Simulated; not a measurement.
# C₂H₅FSi: a spread of methods and bases

Aim: run C₂H₅FSi under a spread of inputs, and see what each costs and gives.

The runs use an electronic-structure code, Gaussian basis; the settings change from run to run.

## 1. The geometry

The geometry comes from an earlier relaxation with PBE0-D4 in a triple-zeta def2 set; it is a stationary point, not always the lowest conformer.

SMILES `FC1C[SiH2]1`, 9 atoms, charge 0, spin multiplicity 1.

Atoms are counted from 1 here; the program's logs count them from 0.

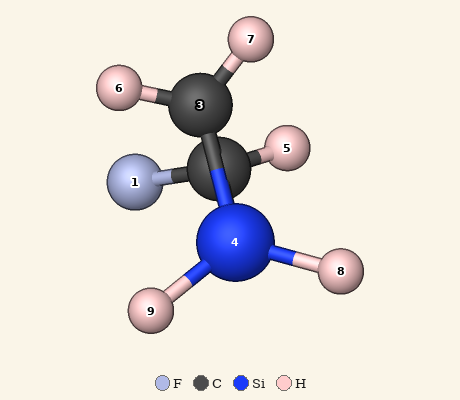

The geometry (fluorine light blue, carbon dark grey, silicon blue, hydrogen pink); atoms are numbered from 1 in the order of the file.

Geometry (Å):

```
F    -1.4896    0.9600    0.9993
C    -0.7667    0.5111   -0.0768
C     0.7471    0.5960    0.0523
Si    0.0958   -1.1405   -0.0933
H    -1.1784    0.9014   -1.0050
H     1.0835    0.8501    1.0547
H     1.2925    1.1204   -0.7252
H     0.1958   -1.8924   -1.3621
H     0.1085   -1.9524    1.1390
```

## 2. B97/STO-3G

Set apart from the defaults: multiplicity 3, restricted open-shell orbitals, relativity set to scalar.

File in.yaml:

```yaml
crystal:
  periodic: [false, false, false]
  atoms:
    - {symbol: F, position_ang: [-1.489593, 0.960019, 0.999296]}
    - {symbol: C, position_ang: [-0.766728, 0.511095, -0.076843]}
    - {symbol: C, position_ang: [0.747097, 0.596010, 0.052327]}
    - {symbol: Si, position_ang: [0.095843, -1.140534, -0.093284]}
    - {symbol: H, position_ang: [-1.178406, 0.901374, -1.005045]}
    - {symbol: H, position_ang: [1.083522, 0.850051, 1.054733]}
    - {symbol: H, position_ang: [1.292483, 1.120432, -0.725192]}
    - {symbol: H, position_ang: [0.195817, -1.892361, -1.362099]}
    - {symbol: H, position_ang: [0.108466, -1.952387, 1.139006]}
basis:
  gaussian: {orbitals: STO-3G}
magnetization: {spin_polarized: false, initial_magnetization: 2}
hamiltonian: {xc: {name: B97}, pseudopotentials: {relativity: scalar}}
```

Started as:

```sh
$ dft run in.yaml --threads 2 --pin off --events-out ev --progress --plain --max-ram 4352MiB
```

Log:

```text
Functional definition: B97
  name "B97"
  cite "Becke, J. Chem. Phys. 107, 8554 (1997) doi:10.1063/1.475007"
  parameter cx = 0.1943
  parameter cx0 = 0.8094
  parameter cx1 = 0.5073
  parameter cx2 = 0.7481
  parameter css0 = 0.1737
  parameter css1 = 2.3487
  parameter css2 = -2.4868
  parameter cos0 = 0.9454
  parameter cos1 = 0.7471
  parameter cos2 = -4.5961
  exchange = spin_sum(e_x_unif_s*poly(b97_u_x, cx0, cx1, cx2)) + cx*exact_x
  correlation = spin_sum(e_c_pw_same_spin*poly(b97_u_same, css0, css1, css2))
      + integral(e_c_pw_opposite_spin*poly(b97_u_opposite, cos0, cos1, cos2))
379 factors; integrals over basis functions are off by at most 3.4e-5 eV
mean field evaluation 1: about -12596.3837 eV, gradient 1.7e1 eV
mean field evaluation 2: about -12596.3522 eV, gradient 1.7e1 eV
mean field evaluation 4: about -12597.5442 eV, gradient 8.6e0 eV
mean field evaluation 8: about -12597.9208 eV, gradient 8.7e-2 eV
mean field evaluation 16: about -12597.9142 eV, gradient 2.8e-5 eV
mean field -12597.91421735 eV, -462.9648083147 hartree, gradient 2.7e-5 eV, S^2 2.000000; 2 other end points of the search recorded, 0 dependent functions left out
reference -12597.91423116 eV, -462.9648088222 hartree; 21, 19 occupied and 8, 10 virtual orbitals, 379 factors
Total energy: -12597.91423116 eV, -462.9648088222 hartree
Relativity: scalar
```

Wall time 2.7 s (2 threads of Arm Neoverse V1, shared host); peak memory 0.38 GiB.

## 3. B3LYP/6-31G*

This run has coordinates scaled by 1.12, finite nuclei, relativity set to scalar, the search for lower states set to light.

File in.yaml:

```yaml
crystal:
  periodic: [false, false, false]
  atoms:
    - {symbol: F, position_ang: [-1.668344, 1.075222, 1.119212]}
    - {symbol: C, position_ang: [-0.858735, 0.572427, -0.086065]}
    - {symbol: C, position_ang: [0.836748, 0.667531, 0.058606]}
    - {symbol: Si, position_ang: [0.107344, -1.277398, -0.104478]}
    - {symbol: H, position_ang: [-1.319815, 1.009539, -1.125651]}
    - {symbol: H, position_ang: [1.213544, 0.952058, 1.181301]}
    - {symbol: H, position_ang: [1.447581, 1.254884, -0.812215]}
    - {symbol: H, position_ang: [0.219314, -2.119445, -1.525551]}
    - {symbol: H, position_ang: [0.121482, -2.186674, 1.275686]}
basis:
  gaussian: {orbitals: "6-31G*", nuclear_model: gaussian}
hamiltonian: {xc: {name: B3LYP}, pseudopotentials: {relativity: scalar}}
scf: {lower_state_search: light}
```

The command is unchanged.

Log:

```text
Functional definition: B3LYP
  name "B3LYP"
  cite "Stephens, Devlin, Chabalowski & Frisch, J. Phys. Chem. 98, 11623 (1994) doi:10.1021/j100096a001"
  cite "Becke, Phys. Rev. A 38, 3098 (1988) doi:10.1103/PhysRevA.38.3098"
  cite "Lee, Yang & Parr, Phys. Rev. B 37, 785 (1988) doi:10.1103/PhysRevB.37.785"
  cite "Vosko, Wilk & Nusair, Can. J. Phys. 58, 1200 (1980) doi:10.1139/p80-159"
  parameter a0 = 0.2
  parameter ax = 0.72
  parameter ac = 0.81
  exchange = (1 - a0 - ax)*slater_x + ax*b88_x + a0*exact_x
  correlation = (1 - ac)*vwn_rpa_c + ac*lyp_c
742 factors; integrals over basis functions are off by at most 8.0e-4 eV
mean field evaluation 1: about -12759.8156 eV, gradient 3.9e1 eV
mean field evaluation 2: about -12752.0650 eV, gradient 6.3e1 eV
mean field evaluation 4: about -12763.5096 eV, gradient 4.0e0 eV
mean field evaluation 8: about -12763.6746 eV, gradient 2.0e-1 eV
mean field evaluation 16: about -12763.6747 eV, gradient 4.7e-5 eV
mean field -12763.67472372 eV, -469.0563945673 hartree, gradient 4.7e-5 eV, S^2 0.000000; 0 other end points of the search recorded, 0 dependent functions left out
reference -12763.67493385 eV, -469.0564022895 hartree; 20, 20 occupied and 54, 54 virtual orbitals, 742 factors
Total energy: -12763.67493385 eV, -469.0564022895 hartree
Relativity: scalar
```

It took 1.2 s on 2 threads of Arm Neoverse V1, shared host; peak memory 0.38 GiB.

## 4. PBE/def2-TZVPD

This run has atoms shaken by 0.08 Å, D3(BJ) dispersion, high accuracy, the search for lower states set to off.

File in.yaml:

```yaml
crystal:
  periodic: [false, false, false]
  atoms:
    - {symbol: F, position_ang: [-1.501429, 0.973951, 1.136635]}
    - {symbol: C, position_ang: [-0.636866, 0.535762, 0.070452]}
    - {symbol: C, position_ang: [0.713355, 0.531052, 0.185445]}
    - {symbol: Si, position_ang: [0.151406, -1.128557, -0.022236]}
    - {symbol: H, position_ang: [-1.196633, 0.953692, -0.865585]}
    - {symbol: H, position_ang: [1.149332, 0.837603, 0.950679]}
    - {symbol: H, position_ang: [1.213411, 1.137999, -0.715065]}
    - {symbol: H, position_ang: [0.264479, -1.761346, -1.347224]}
    - {symbol: H, position_ang: [0.139090, -1.939438, 1.094533]}
basis:
  gaussian: {orbitals: def2-TZVPD}
hamiltonian: {xc: {name: PBE}, dispersion: d3bj}
accuracy: high
scf: {lower_state_search: off}
output: {forces: true}
```

The command is unchanged.

Log:

```text
Functional definition: PBE
  name "PBE"
  cite "Perdew, Burke & Ernzerhof, Phys. Rev. Lett. 77, 3865 (1996) doi:10.1103/PhysRevLett.77.3865"
  parent pbe
  parameter kappa = 0.804
  parameter beta = 0.06672455060314922
  exchange = pbe_x(kappa = kappa, mu = beta*pi^2/3)
  correlation = pbe_c(beta = beta)
these checks for a lower state are left out or cut short: stability, starts, cluster_reference, orbital_swaps, neighbouring_geometries, increment
3346 factors; integrals over basis functions are off by at most 4.0e-9 eV
mean field evaluation 1: about -12725.3243 eV, gradient 7.8e1 eV
mean field evaluation 2: about -12675.8884 eV, gradient 1.4e2 eV
mean field evaluation 4: about -12738.9786 eV, gradient 1.5e1 eV
mean field evaluation 8: about -12739.5048 eV, gradient 5.6e-1 eV
mean field evaluation 16: about -12739.5052 eV, gradient 1.7e-5 eV
mean field -12739.50522944 eV, -468.1681820351 hartree, gradient 1.4e-8 eV, S^2 0.000000; 0 other end points of the search recorded, 0 dependent functions left out
the calculation of the forces begins
reference -12739.50523412 eV, -468.1681822071 hartree; 20, 20 occupied and 182, 182 virtual orbitals, 3346 factors
Total energy: -12739.66712399 eV, -468.1741315501 hartree
Atom 0 at    -1.501429     0.973951     1.136635 Å, force     0.895901    -0.309696    -0.085968 eV/Å
Atom 1 at    -0.636866     0.535762     0.070452 Å, force    -8.166051     1.036128    -1.523812 eV/Å
Atom 2 at     0.713355     0.531052     0.185445 Å, force     3.273210     1.520253    -8.247945 eV/Å
Atom 3 at     0.151406    -1.128557    -0.022236 Å, force    -0.604474    -1.286852    -1.998063 eV/Å
Atom 4 at    -1.196633     0.953692    -0.865585 Å, force     1.336937    -0.710301     1.248197 eV/Å
Atom 5 at     1.149332     0.837603     0.950679 Å, force     3.840948     2.552939     7.301284 eV/Å
Atom 6 at     1.213411     1.137999    -0.715065 Å, force    -0.607929    -1.310248     1.601948 eV/Å
Atom 7 at     0.264479    -1.761346    -1.347224 Å, force     0.023111    -0.159857    -0.173323 eV/Å
Atom 8 at     0.139090    -1.939438     1.094533 Å, force     0.008346    -1.332367     1.877683 eV/Å
Dipole moment:     0.341491    -0.116755    -0.250672 e Å
Checks for a lower state left out: stability, starts, cluster_reference, orbital_swaps, neighbouring_geometries, increment
```

It took 16 s on 2 threads of Arm Neoverse V1, shared host; peak memory 0.75 GiB.

Largest force 9.003 eV/Å, dipole 2.11 D.

## 5. BLYP/def2-mTZVP

Set apart from the defaults: high accuracy.

File in.yaml:

```yaml
crystal:
  periodic: [false, false, false]
  atoms:
    - {symbol: F, position_ang: [-1.489593, 0.960019, 0.999296]}
    - {symbol: C, position_ang: [-0.766728, 0.511095, -0.076843]}
    - {symbol: C, position_ang: [0.747097, 0.596010, 0.052327]}
    - {symbol: Si, position_ang: [0.095843, -1.140534, -0.093284]}
    - {symbol: H, position_ang: [-1.178406, 0.901374, -1.005045]}
    - {symbol: H, position_ang: [1.083522, 0.850051, 1.054733]}
    - {symbol: H, position_ang: [1.292483, 1.120432, -0.725192]}
    - {symbol: H, position_ang: [0.195817, -1.892361, -1.362099]}
    - {symbol: H, position_ang: [0.108466, -1.952387, 1.139006]}
basis:
  gaussian: {orbitals: def2-mTZVP}
hamiltonian: {xc: {name: BLYP}}
accuracy: high
```

Launched as before.

Log:

```text
Functional definition: BLYP
  name "BLYP"
  cite "Becke, Phys. Rev. A 38, 3098 (1988) doi:10.1103/PhysRevA.38.3098"
  cite "Lee, Yang & Parr, Phys. Rev. B 37, 785 (1988) doi:10.1103/PhysRevB.37.785"
  parameter beta = 0.0042
  parameter a = 0.04918
  parameter b = 0.132
  parameter c = 0.2533
  parameter d = 0.349
  exchange = b88_x(beta = beta)
  correlation = lyp_c(a = a, b = b, c = c, d = d)
1969 factors; integrals over basis functions are off by at most 4.0e-9 eV
mean field evaluation 1: about -12736.4542 eV, gradient 7.2e1 eV
mean field evaluation 2: about -12694.0665 eV, gradient 1.3e2 eV
mean field evaluation 4: about -12748.2397 eV, gradient 1.2e1 eV
mean field evaluation 8: about -12748.6328 eV, gradient 4.4e-1 eV
mean field evaluation 16: about -12748.6334 eV, gradient 1.6e-5 eV
mean field -12748.63343867 eV, -468.5036375369 hartree, gradient 4.5e-8 eV, S^2 0.000000; 0 other end points of the search recorded, 0 dependent functions left out
reference -12748.63349507 eV, -468.5036396095 hartree; 20, 20 occupied and 74, 74 virtual orbitals, 1969 factors
Total energy: -12748.63349507 eV, -468.5036396095 hartree
```

It took 3.3 s on 2 threads of Arm Neoverse V1, shared host; peak memory 0.38 GiB.

## 6. PBE-QIDH/ANO-RCC-VTZP

Options: finite nuclei.

Changes to in.yaml since step 5:

```diff
@@ -13,4 +13,4 @@
 basis:
-  gaussian: {orbitals: def2-mTZVP}
-hamiltonian: {xc: {name: BLYP}}
-accuracy: high
+  gaussian: {orbitals: ANO-RCC-VTZP, nuclear_model: gaussian}
+hamiltonian: {xc: {name: PBE-QIDH}}
+output: {forces: true}
```

Launched as before.

Log:

```text
Functional definition: PBE-QIDH
  name "PBE-QIDH"
  cite "Brémond, Sancho-García, Pérez-Jiménez & Adamo, J. Chem. Phys. 141, 031101 (2014) doi:10.1063/1.4890314"
  cite "Perdew, Burke & Ernzerhof, Phys. Rev. Lett. 77, 3865 (1996) doi:10.1103/PhysRevLett.77.3865"
  parameter a = 3^(-1/3)
  parameter c = 1/3
  exchange = (1 - a)*pbe_x + a*exact_x
  correlation = (1 - c)*pbe_c + c*(mp2_os + mp2_ss)
1125 factors; integrals over basis functions are off by at most 1.1e-3 eV
mean field evaluation 1: about -12748.2990 eV, gradient 3.6e1 eV
mean field evaluation 2: about -12748.7467 eV, gradient 3.6e1 eV
mean field evaluation 4: about -12751.7954 eV, gradient 2.6e0 eV
mean field evaluation 8: about -12751.8255 eV, gradient 2.5e-1 eV
mean field evaluation 16: about -12751.8256 eV, gradient 9.1e-5 eV
mean field -12751.82562593 eV, -468.6209482549 hartree, gradient 1.5e-6 eV, S^2 0.000000; 0 other end points of the search recorded, 0 dependent functions left out
8 core orbitals not correlated: weight in the atoms' cores, before any rotation towards them, 1.000 or more for the frozen orbitals, at most 0.000 for the correlated occupied ones
reference -12751.82564274 eV, -468.6209488727 hartree; 12, 12 occupied and 174, 174 virtual orbitals, 1125 factors
second order -21.78567805 eV of doubles, -0.00000000 eV of singles
the calculation of the forces begins
Total energy: -12759.08753542 eV, -468.8878185065 hartree
Relativity: scalar
Atom 0 at    -1.489593     0.960019     0.999296 Å, force     0.140150    -0.063502    -0.173429 eV/Å
Atom 1 at    -0.766728     0.511095    -0.076843 Å, force    -0.098813    -0.003072    -0.041188 eV/Å
Atom 2 at     0.747097     0.596010     0.052327 Å, force     0.097080     0.061995     0.023351 eV/Å
Atom 3 at     0.095843    -1.140534    -0.093284 Å, force    -0.008763     0.018562     0.015212 eV/Å
Atom 4 at    -1.178406     0.901374    -1.005045 Å, force     0.084690    -0.057658     0.196729 eV/Å
Atom 5 at     1.083522     0.850051     1.054733 Å, force    -0.077234    -0.046359    -0.160590 eV/Å
Atom 6 at     1.292483     1.120432    -0.725192 Å, force    -0.113537    -0.084119     0.133743 eV/Å
Atom 7 at     0.195817    -1.892361    -1.362099 Å, force    -0.018557     0.084199     0.141281 eV/Å
Atom 8 at     0.108466    -1.952387     1.139006 Å, force    -0.005015     0.089954    -0.135109 eV/Å
Dipole moment:     0.255142    -0.168471    -0.257313 e Å
```

Run time: 31 s. Hardware: 2 threads of Arm Neoverse V1, shared host; peak memory 0.7 GiB.

Largest force 0.232 eV/Å, dipole 1.92 D.

[end of part 1 of 2]
